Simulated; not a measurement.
# Lattice dynamics of LiF (Griceite, Fm-3m)

Wanted: phonon frequencies of LiF (Griceite, Fm-3m) and what follows from them.

Program: an electronic-structure code. Level of theory: DFT LDA, scalar-relativistic, plane waves, PAW. Results are calculated unless marked as measured.

## 1. The starting structure

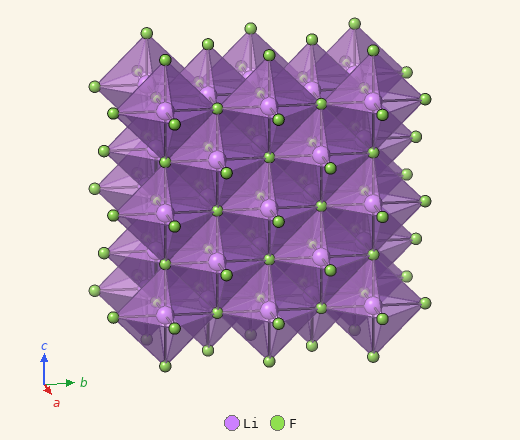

Start, viewed slightly off an axis; lithium purple, fluorine green. 1×2×2 cells are drawn. This picture shows the conventional cell, with its axes. Some periodic images of atoms are drawn too.

## 2. Bringing the structure to rest

The cell and atoms are relaxed, since residual forces and stress would shift the frequencies.

Contents of input.yaml:

```yaml
crystal:
  lattice:
    - [0.0, 2.014, 2.014]
    - [2.014, 0.0, 2.014]
    - [2.014, 2.014, 0.0]
  atoms:
    - { symbol: Li, position: [0.0, 0.0, 0.0] }
    - { symbol: F, position: [0.5, 0.5, 0.5] }
kpoints:
  mp_grid: { grid: [10, 10, 10] }
hamiltonian:
  xc: lda
scf:
  occupations: { method: gaussian, width: 0.02 }
output:
  forces: true
  stress: true
  eigenvalues: true
  write_density: true
  write_potential: true
  elf: true
  volumetric_format: npy
relax:
  adjacent_minimum: "off"
  f_tol: 0.005
  max_steps: 80
  cell: { stress_tol: 0.05 }
```

The run is started by

```
$ dft run input.yaml --threads 4 --pin off --max-ram 7168MiB --backend cpu --events-out ev --progress --plain --runs-dir out
```

Numbers of over 12 decimals in the logs are rounded to 6 here.

Output:

```text
Engine: dft, aarch64-unknown-linux-gnu
Pseudopotentials: kind: paw
Pseudopotential: Li, paw, valence charge 3, recommended cutoff 420 eV (normal), Li.paw
Pseudopotential: F, paw, valence charge 7, recommended cutoff 420 eV (normal), F.paw
Functional definition: SPW92
  exchange = slater_x
  correlation = pw_c
Crystal: 2 atoms, lattice volume = 16.338 Å³
Basis set: ecut = 420 eV, 331 PW (Γ)
Bands: 9, of which v1, the nominal top of the filled ones, is band 5 counted from 1 (4 counted from 0)
Symmetry: 48 space group operations
Space group: Fm-3m (ITA 225), of the structure as read, at distance tolerance 2.5e-5 Å
k-points: 47 of 1000
Non-local potential: Li, projectors of the file, l = 0: 3, l = 1: 2, l = 2: 1
Non-local potential: F, projectors of the file, l = 0: 2, l = 1: 2, l = 2: 1
PAW form: soft (Blöchl's): semilocal exchange-correlation on the pseudo side does not see the compensation charge
PAW frozen core: F, regenerated for the run's functional, and the local potential with it (the file was generated under x = pbe(κ = 0.804, μ = 0.219515), c = pbe(β = 0.066725))
PAW one-centre angular grid: Li, 110 points (default); XC on 64 Gauss nodes
PAW one-centre angular grid: F, 110 points (default); XC on 64 Gauss nodes
Initial density: superposition of atomic densities (neutral atoms: chi_scale 0, normalization atom), corrected by the library's trained network
Initial wavefunctions: pseudopotential atomic-orbital guess
Functional: x = slater, c = lda
SCF iter   1: F=—  HF=-998.687102 eV  |F-HF|=—  |Δ(HF+E_count)|=         —  Δρ=2.16e-2  dr2=5.21e-2  ethr=1.77e-3  ⟨swp⟩=4.9  Hψ=2637  notcnv=0
preconditioner: auto → none  [insulator: Δε(μ)=8.616 eV  Ē_g=21.998 eV  σ=0.020 eV  W_gap=1.00  n_scr=0 (ndim 8)  ℏωp=26.0 eV  f_vac=0.000  D(μ)=0.00/eV (n_scr^D=0)  ε∞_Penn≈2.4]
SCF iter   2: F=—  HF=-998.669820 eV  |F-HF|=—  |Δ(HF+E_count)|=   1.73e-2  Δρ=1.05e-2  dr2=7.39e-3  ethr=5.21e-4  ⟨swp⟩=2.9  Hψ=1171  notcnv=0
SCF iter   3: F=—  HF=-998.666698 eV  |F-HF|=—  |Δ(HF+E_count)|=   3.12e-3  Δρ=2.04e-3  dr2=3.37e-4  ethr=7.39e-5  ⟨swp⟩=2.6  Hψ=782  notcnv=0
SCF iter   4: F=—  HF=-998.666313 eV  |F-HF|=—  |Δ(HF+E_count)|=   3.85e-4  Δρ=3.05e-4  dr2=7.03e-6  ethr=3.37e-6  ⟨swp⟩=2.0  Hψ=808  notcnv=0
SCF iter   5: F=—  HF=-998.666306 eV  |F-HF|=—  |Δ(HF+E_count)|=   7.16e-6  Δρ=2.00e-5  dr2=4.96e-8  ethr=7.03e-8  ⟨swp⟩=2.0  Hψ=470  notcnv=0
SCF iter   6: F=-998.666306 eV  HF=-998.666306 eV  |F-HF|=1.74e-11  |Δ(HF+E_count)|=   2.55e-8  Δρ=8.05e-7  dr2=5.14e-11  ethr=4.96e-10  ⟨swp⟩=4.0  Hψ=1854  notcnv=0
SCF 1 converged in 6 iterations: F = -998.666306 eV  dr2 = 5.14e-11
  greatest PAW one-centre occupation: 1.000 electrons in one spin orbital (limit 2), on the Li atom at site 0 (counted from 0), in its partial waves of l = 0
relax step   1: F+E_penalty+E_count = -998.66630617 eV  Δ(F+E_penalty+E_count) = +0.000e0 eV  max|allowed force component| = 6.981e-29 eV/Å  Δτ_max = 0.0000 Å  P = -6.459 GPa  Ω = 16.338 Å³  (6 SCF iters, dr2 threshold 1.00e-7 eV, accepted)
Crystal: 2 atoms, lattice volume = 15.894 Å³
Initial density: handed on by an earlier stage of this run
Initial wavefunctions: those handed on with the density
iter 1 solved again at ethr=1.56e-6 eV; its pass at ethr=3.10e-3 eV (dr2=1.56e-4 eV) is discarded
SCF iter   1: F=—  HF=-998.684384 eV  |F-HF|=—  |Δ(HF+E_count)|=         —  Δρ=1.73e-3  dr2=1.70e-4  ethr=1.56e-6  ⟨swp⟩=1.8  Hψ=3497  notcnv=0
preconditioner: auto → none  [insulator: Δε(μ)=9.094 eV  Ē_g=22.505 eV  σ=0.020 eV  W_gap=1.00  n_scr=0 (ndim 8)  ℏωp=26.3 eV  f_vac=0.000  D(μ)=0.00/eV (n_scr^D=0)  ε∞_Penn≈2.4]
SCF iter   2: F=—  HF=-998.684331 eV  |F-HF|=—  |Δ(HF+E_count)|=   5.32e-5  Δρ=5.56e-4  dr2=3.11e-5  ethr=1.56e-6  ⟨swp⟩=2.5  Hψ=613  notcnv=0
SCF iter   3: F=—  HF=-998.684324 eV  |F-HF|=—  |Δ(HF+E_count)|=   7.31e-6  Δρ=3.45e-4  dr2=6.98e-6  ethr=3.11e-7  ⟨swp⟩=2.1  Hψ=631  notcnv=0
SCF iter   4: F=-998.684323 eV  HF=-998.684323 eV  |F-HF|=1.73e-9  |Δ(HF+E_count)|=   1.16e-6  Δρ=2.48e-5  dr2=2.81e-8  ethr=2.00e-9  ⟨swp⟩=5.0  Hψ=2071  notcnv=0
SCF 2 converged in 4 iterations: F = -998.684323 eV  dr2 = 2.81e-8
relax step   2: F+E_penalty+E_count = -998.68432260 eV  Δ(F+E_penalty+E_count) = -1.802e-2 eV  max|allowed force component| = 3.044e-29 eV/Å  Δτ_max = 0.0000 Å  P = -4.461 GPa  Ω = 15.894 Å³  energy of the carried Pulay correction = +2.832e-3 eV  (4 SCF iters, dr2 threshold 2.00e-7 eV, accepted)
Crystal: 2 atoms, lattice volume = 14.985 Å³
Basis set: ecut = 420 eV, 283 PW (Γ)
iter 1 solved again at ethr=8.72e-6 eV; its pass at ethr=3.10e-3 eV (dr2=8.72e-4 eV) is discarded
SCF iter   1: F=—  HF=-998.702707 eV  |F-HF|=—  |Δ(HF+E_count)|=         —  Δρ=3.94e-3  dr2=8.79e-4  ethr=8.72e-6  ⟨swp⟩=1.1  Hψ=3534  notcnv=0
preconditioner: auto → none  [insulator: Δε(μ)=9.668 eV  Ē_g=23.166 eV  σ=0.020 eV  W_gap=1.00  n_scr=0 (ndim 8)  ℏωp=27.1 eV  f_vac=0.000  D(μ)=0.00/eV (n_scr^D=0)  ε∞_Penn≈2.4]
SCF iter   2: F=—  HF=-998.702440 eV  |F-HF|=—  |Δ(HF+E_count)|=   2.66e-4  Δρ=1.21e-3  dr2=1.45e-4  ethr=8.72e-6  ⟨swp⟩=2.5  Hψ=776  notcnv=0
SCF iter   3: F=—  HF=-998.702404 eV  |F-HF|=—  |Δ(HF+E_count)|=   3.67e-5  Δρ=7.43e-4  dr2=3.13e-5  ethr=1.45e-6  ⟨swp⟩=2.3  Hψ=616  notcnv=0
SCF iter   4: F=—  HF=-998.702399 eV  |F-HF|=—  |Δ(HF+E_count)|=   4.82e-6  Δρ=5.58e-5  dr2=1.25e-7  ethr=2.00e-9  ⟨swp⟩=6.0  Hψ=2866  notcnv=0
SCF iter   5: F=-998.702399 eV  HF=-998.702399 eV  |F-HF|=1.77e-10  |Δ(HF+E_count)|=   1.72e-8  Δρ=2.86e-6  dr2=6.00e-10  ethr=1.25e-9  ⟨swp⟩=6.9  Hψ=2482  notcnv=0
SCF 3 converged in 5 iterations: F = -998.702399 eV  dr2 = 6.00e-10
relax step   3: F+E_penalty+E_count = -998.70239895 eV  Δ(F+E_penalty+E_count) = -1.808e-2 eV  max|allowed force component| = 5.088e-29 eV/Å  Δτ_max = 0.0000 Å  P = +0.428 GPa  Ω = 14.985 Å³  energy of the carried Pulay correction = +8.881e-3 eV  (5 SCF iters, dr2 threshold 2.00e-7 eV, accepted)
[...]
relax step   4: F+E_penalty+E_count = -998.70197816 eV  Δ(F+E_penalty+E_count) = +4.208e-4 eV  max|allowed force component| = 9.516e-30 eV/Å  Δτ_max = 0.0000 Å  P = -0.027 GPa  Ω = 15.060 Å³  energy of the carried Pulay correction = +8.366e-3 eV  (4 SCF iters, dr2 threshold 2.00e-7 eV, accepted)
[...]
relax step   5: F+E_penalty+E_count = -998.69670965 eV  Δ(F+E_penalty+E_count) = +5.269e-3 eV  max|allowed force component| = 1.163e-29 eV/Å  Δτ_max = 0.0000 Å  P = -0.738 GPa  Ω = 15.060 Å³  stress off target by 7.38e-1 GPa  SCF on the basis re-selected at this cell (its energy is not comparable with the rows above)  (5 SCF iters)
[...]
relax step   6: F+E_penalty+E_count = -998.69778469 eV  Δ(F+E_penalty+E_count) = -1.075e-3 eV  max|allowed force component| = 1.017e-29 eV/Å  Δτ_max = 0.0000 Å  P = -0.002 GPa  Ω = 14.941 Å³  energy of the carried Pulay correction = +7.987e-4 eV  (4 SCF iters, dr2 threshold 2.00e-7 eV, accepted)
[...]
relax step   7: F+E_penalty+E_count = -998.69701447 eV  Δ(F+E_penalty+E_count) = +7.702e-4 eV  max|allowed force component| = 1.221e-29 eV/Å  Δτ_max = 0.0000 Å  P = -0.061 GPa  Ω = 14.941 Å³  stress off target by 6.15e-2 GPa  SCF on the basis re-selected at this cell (its energy is not comparable with the rows above)  (5 SCF iters)
[...]
relax step   8: F+E_penalty+E_count = -998.69708216 eV  Δ(F+E_penalty+E_count) = -6.769e-5 eV  max|allowed force component| = 7.404e-30 eV/Å  Δτ_max = 0.0000 Å  P = -0.003 GPa  Ω = 14.932 Å³  energy of the carried Pulay correction = +6.575e-5 eV  (3 SCF iters, dr2 threshold 9.45e-9 eV, accepted)
iter 1 solved again at ethr=2.06e-6 eV; its pass at ethr=3.10e-3 eV (dr2=2.06e-4 eV) is discarded
SCF iter   1: F=—  HF=-998.696912 eV  |F-HF|=—  |Δ(HF+E_count)|=         —  Δρ=1.95e-5  dr2=8.82e-9  ethr=2.06e-6  ⟨swp⟩=1.7  Hψ=3487  notcnv=0
eigensolver tolerance schedule: the retry pair's looser diagonalisation over-reported the residual by 23332.43 of it (diagonalisation noise at an unbounded share of the residual, at the tolerance the schedule requests for it); recorded, not acted on — ethr = c·dr2/N_el stays at c = 1.0e-1
preconditioner: auto → none  [insulator: Δε(μ)=9.697 eV  Ē_g=23.202 eV  σ=0.020 eV  W_gap=1.00  n_scr=0 (ndim 8)  ℏωp=27.2 eV  f_vac=0.000  D(μ)=0.00/eV (n_scr^D=0)  ε∞_Penn≈2.4]
SCF iter   2: F=—  HF=-998.696913 eV  |F-HF|=—  |Δ(HF+E_count)|=   1.25e-6  Δρ=8.35e-6  dr2=2.62e-9  ethr=8.82e-11  ⟨swp⟩=2.1  Hψ=656  notcnv=0
SCF iter   3: F=—  HF=-998.696913 eV  |F-HF|=—  |Δ(HF+E_count)|=  8.44e-11  Δρ=3.79e-6  dr2=6.56e-10  ethr=2.62e-11  ⟨swp⟩=2.5  Hψ=586  notcnv=0
SCF iter   4: F=-998.696913 eV  HF=-998.696913 eV  |F-HF|=1.14e-13  |Δ(HF+E_count)|=  2.01e-10  Δρ=2.47e-7  dr2=2.28e-12  ethr=1.00e-12  ⟨swp⟩=3.1  Hψ=1674  notcnv=0
SCF 9 converged in 4 iterations: F = -998.696913 eV  dr2 = 2.28e-12
relax step   9: F+E_penalty+E_count = -998.69691309 eV  Δ(F+E_penalty+E_count) = +1.691e-4 eV  max|allowed force component| = 1.110e-29 eV/Å  Δτ_max = 0.0000 Å  P = -0.006 GPa  Ω = 14.932 Å³  stress off target by 6.38e-3 GPa  SCF on the basis re-selected at this cell (its energy is not comparable with the rows above)  (4 SCF iters)
basis re-selected at this cell: Δ(F+E_penalty+E_count) = +1.691e-4 eV, ΔP = -0.003 GPa vs the last step (what re-selecting the basis moved, of the pressure what is left beyond the Pulay correction that the steps carried, after the strain that the cell walked since its last selection, with what the two solves' SCF thresholds leave and, on support functions, any second-order correction that the steps lacked; it is no m [...]
SCF converged after 4 iterations
Free energy (F): -998.696913 eV
Harris-Foulkes:  -998.696913 eV  (|F-HF|=1.14e-13)
Internal energy: -998.696913 eV  (E = F + TS)
E sigma→0 (E₀):  -998.696913 eV
Fermi energy:    6.199141 eV
--- Per-component energies (eV) ---
  E_band       = -112.088018
  E_kinetic    = 229.820643
  E_local      = -613.002879  (includes V_loc(G=0)·N_el)
  E_nonlocal   = 43.071696
  E_hartree    = 211.783914
  E_xc         = -89.968709
  E_vxc        = -116.592869  (∫ρ·V_xc dr)
  E_paw        = -206.413369  (= ΣΔE_a)
  E_vpaw       = -78.954481  (= ΣTr[D̂ρ^β])
  E_aug_tail   = 0.002072  (compensation charges beyond the density's cutoff)
  E_ewald      = -574.103533
  E_core_change = 0.113252  (= ΣΔE_core)
  E_smearing   = -0.000000  (= −TS)
  E_closure    = -0.000000  (closes the sum)
  Σ components = -998.696913   (vs F -998.696913, Δ=0.00e0)
--- Forces (eV/Å), atoms counted from 1 ---
  atom   1  Li    -0.00000000     0.00000000    -0.00000000
  atom   2  F      0.00000000     0.00000000    -0.00000000
  max |Σ_I F_I| component: 2.20e-29 eV/Å
--- Stress (GPa, compression-positive) ---
       -0.006379      -0.000000       0.000000
       -0.000000      -0.006379       0.000000
       -0.000000      -0.000000      -0.006379
  P = ⅓ Tr σ = -0.0064 GPa (-0.064 kbar)
--- Band table (eV; the first three rows and the last of 47) ---
  k-point 0: bands = ["-38.1909", "-18.4888", "1.3504", "1.3504", "1.3504", "11.0478", "25.9735", "25.9735", "25.9735"]
  k-point 1: bands = ["-38.1812", "-18.4445", "1.0270", "1.3230", "1.3230", "11.3270", "23.0486", "24.5844", "24.5844"]
  k-point 2: bands = ["-38.1560", "-18.3245", "0.2511", "1.2544", "1.2544", "11.9106", "20.5316", "22.9845", "22.9845"]
  k-point 46: bands = ["-38.0631", "-17.6570", "-1.4497", "-0.7305", "0.4228", "16.6599", "16.8703", "19.2705", "21.5517"]
--- Relaxed structure (6 steps of the walk, 6 accepted, 3 SCFs on fresh bases) ---
  F+E_penalty+E_count = -998.69691309 eV   max|allowed force component| = 1.110e-29 eV/Å   (the final SCF, on the basis selected at the relaxed cell)
  cell:  # Å, volume = 14.9316 Å³
    - [0, 1.954454, 1.954454]
    - [1.954454, 0, 1.954454]
    - [1.954454, 1.954454, 0]
  atoms:
    - { symbol: Li, position: [0, 0, 0] }
    - { symbol: F, position: [0.5, 0.5, 0.5] }
```

Run time: 2.1 s. Hardware: 4 threads of Arm Neoverse V1, shared host; peak memory 0.27 GiB.

Step by step:

| step | energy less that of the first step (eV) | largest force component (eV/Å) | pressure (GPa) | volume (Å³) |
| --- | --- | --- | --- | --- |
| 1 | 0.0000 | 0.0000 | -6.46 | 16.34 |
| 2 | -0.0180 | 0.0000 | -4.46 | 15.89 |
| 3 | -0.0361 | 0.0000 | 0.43 | 14.99 |
| 4 | -0.0357 | 0.0000 | -0.03 | 15.06 |
| 5* | -0.0304 | 0.0000 | -0.74 | 15.06 |
| 6 | -0.0315 | 0.0000 | 0.00 | 14.94 |
| 7* | -0.0307 | 0.0000 | -0.06 | 14.94 |
| 8 | -0.0308 | 0.0000 | 0.00 | 14.93 |
| 9* | -0.0306 | 0.0000 | -0.01 | 14.93 |

Relaxation steps marked * repeat the geometry before them on a plane-wave basis chosen anew for their cell, so energy and pressure can jump there.

Forces are held to the 48 operations that the run works with; a distortion that breaks them can't arise in this run.

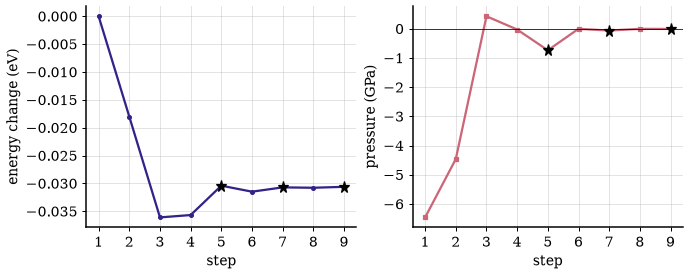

Energy and pressure along the relaxation. Stars mark steps on a basis chosen anew.

| conventional cell, symmetrised | before | after | change |
| --- | --- | --- | --- |
| a (Å) | 4.028 | 3.909 | -3.0 % |
| b (Å) | 4.028 | 3.909 | -3.0 % |
| c (Å) | 4.028 | 3.909 | -3.0 % |
| volume (Å³/atom) | 8.17 | 7.47 | -8.6 % |

Final coordinates:

```cif
data_structure
_symmetry_space_group_name_H-M 'P 1'
_symmetry_Int_Tables_number 1
_cell_length_a 2.7640
_cell_length_b 2.7640
_cell_length_c 2.7640
_cell_angle_alpha 60.000
_cell_angle_beta 60.000
_cell_angle_gamma 60.000
_cell_volume 14.93
loop_
_atom_site_label
_atom_site_type_symbol
_atom_site_fract_x
_atom_site_fract_y
_atom_site_fract_z
_atom_site_occupancy
Li1 Li 0.00000 0.00000 0.00000 1
F2 F 0.50000 0.50000 0.50000 1
```

Numbers from this step:

| Item | Value |
| --- | --- |
| pressure | -0.006379 GPa |
| gap on the k-mesh | 9.697 eV |
| volume per atom | 7.466 Å³ |
| direct gap on mesh | 9.697 eV |

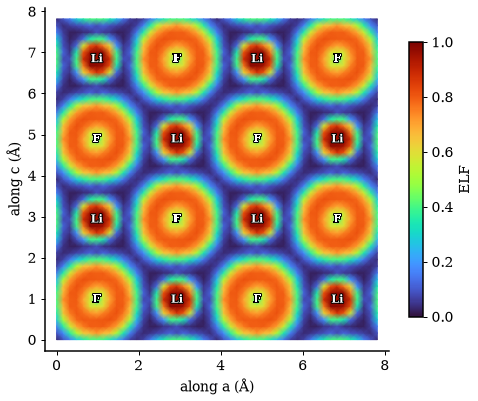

ELF in the ac plane of the conventional cell at fractional y = 0.000, with atoms of Li and F within 0.2 Å of it. It is the smooth field of the valence electrons, not physical close to the nuclei. The map starts off the cell's origin, so that atoms lie inside it.

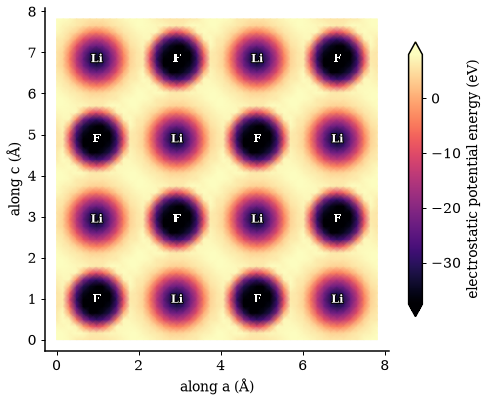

Electrostatic potential energy in the ac plane of the conventional cell at fractional y = 0.000, with atoms of Li and F within 0.2 Å of it. With pseudopotentials it is smooth inside the atoms' cores, unlike the true potential. The map starts off the cell's origin, so that atoms lie inside it.

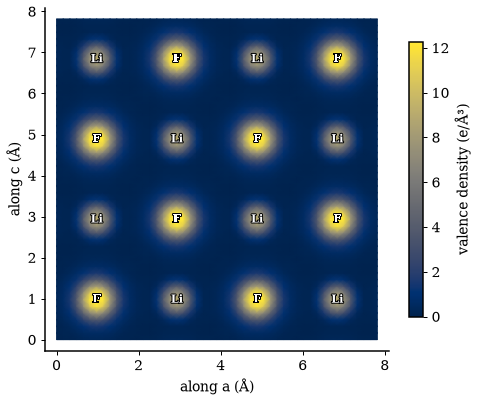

Valence density in the ac plane of the conventional cell at fractional y = 0.000, with atoms of Li and F within 0.2 Å of it. It is the smooth field of the valence electrons, not physical close to the nuclei. The map starts off the cell's origin, so that atoms lie inside it.

In this step the volume went from 8.17 to 7.47 Å³/atom.

## 3. Relaxation

The relaxation is repeated from its end on the same settings, as a check that it has come to rest.

input.yaml, as its differences from that of step 2:

```diff
@@ -2,5 +2,5 @@
   lattice:
-    - [0.0, 2.014, 2.014]
-    - [2.014, 0.0, 2.014]
-    - [2.014, 2.014, 0.0]
+    - [0.0, 1.9544544205, 1.9544544205]
+    - [1.9544544205, 0.0, 1.9544544205]
+    - [1.9544544205, 1.9544544205, 0.0]
   atoms:
```

Output:

```text
[...]
Crystal: 2 atoms, lattice volume = 14.932 Å³
Basis set: ecut = 420 eV, 283 PW (Γ)
Bands: 9, of which v1, the nominal top of the filled ones, is band 5 counted from 1 (4 counted from 0)
Symmetry: 48 space group operations
[...]
k-points: 47 of 1000
[...]
P = ⅓ Tr σ = -0.0064 GPa (-0.064 kbar)
--- Band table (eV; the first three rows and the last of 47) ---
[...]
--- Relaxed structure (1 steps of the walk, 1 accepted, 1 SCFs on fresh bases) ---
[...]
cell:  # Å, volume = 14.9316 Å³
    - [0.0, 1.9544544205, 1.9544544205]
    - [1.9544544205, 0.0, 1.9544544205]
    - [1.9544544205, 1.9544544205, 0.0]
  atoms:
    - { symbol: Li, position: [0.0, 0.0, 0.0] }
    - { symbol: F, position: [0.500000, 0.500000, 0.500000] }
[key lines of the parts left out:]
SCF converged after 4 iterations
Free energy (F): -998.696913 eV
Fermi energy:    6.199140 eV
```

It took 0.54 s on 4 threads; peak memory 0.26 GiB.

Little changed from the start: no atom moved by 0.005 Å and no cell edge by 0.1 %.

Numbers from this step:

```
pressure : -0.006385 GPa
```

In this step the volume went from 7.47 to 7.47 Å³/atom.

## 4. Tight relaxation

Phonons need a cell at rest on their own settings, so the relaxation is repeated with tight tolerances on forces and stress on the k mesh and occupations of the first response run.

input.yaml, the sections that differ from step 3:

```yaml
kpoints:
  mp_grid: { grid: [12, 12, 12] }
scf:
  occupations: { method: fixed }
output:
  forces: true
  stress: true
  eigenvalues: true
relax:
  adjacent_minimum: "off"
  f_tol: 0.001
  max_steps: 60
  cell: { stress_tol: 0.01 }
# crystal, hamiltonian: as in step 3
```

Output:

```text
[...]
Crystal: 2 atoms, lattice volume = 14.932 Å³
Basis set: ecut = 420 eV, 283 PW (Γ)
Bands: 9, of which v1, the nominal top of the filled ones, is band 5 counted from 1 (4 counted from 0)
Symmetry: 48 space group operations
[...]
k-points: 72 of 1728
[...]
P = ⅓ Tr σ = -0.0052 GPa (-0.052 kbar)
--- Band table (eV; the first three rows and the last of 72) ---
[...]
--- Relaxed structure (1 steps of the walk, 1 accepted, 1 SCFs on fresh bases) ---
[...]
cell:  # Å, volume = 14.9316 Å³
    - [0.0, 1.9544544205, 1.9544544205]
    - [1.9544544205, 0.0, 1.9544544205]
    - [1.9544544205, 1.9544544205, 0.0]
  atoms:
    - { symbol: Li, position: [0.0, 0.0, 0.0] }
    - { symbol: F, position: [0.500000, 0.500000, 0.500000] }
[key lines of the parts left out:]
SCF converged after 4 iterations
Free energy (F): -998.696940 eV
Fermi energy:    1.350763 eV
```

It took 0.62 s on 4 threads; peak memory 0.26 GiB; 1.8 s of CPU time.

Little changed from the start: no atom moved by 0.005 Å and no cell edge by 0.1 %.

Numbers from this step:

- pressure: -0.005168 GPa

The forces vanish by symmetry and the pressure is -0.005 GPa, within the tolerances set. The cell now holds 7.47 Å³/atom.

(Part 1 of 3 ends here.)

[Logs are printed without paths, hosts, clocks, repeated set-up lines and the standing remarks that a program may print on its own settings, such as how far it seeks lower states.]

[Hosts, paths, dates, database ids (printed as entryN), source tags and the programs' standing remarks are cut or masked in the printed files.]
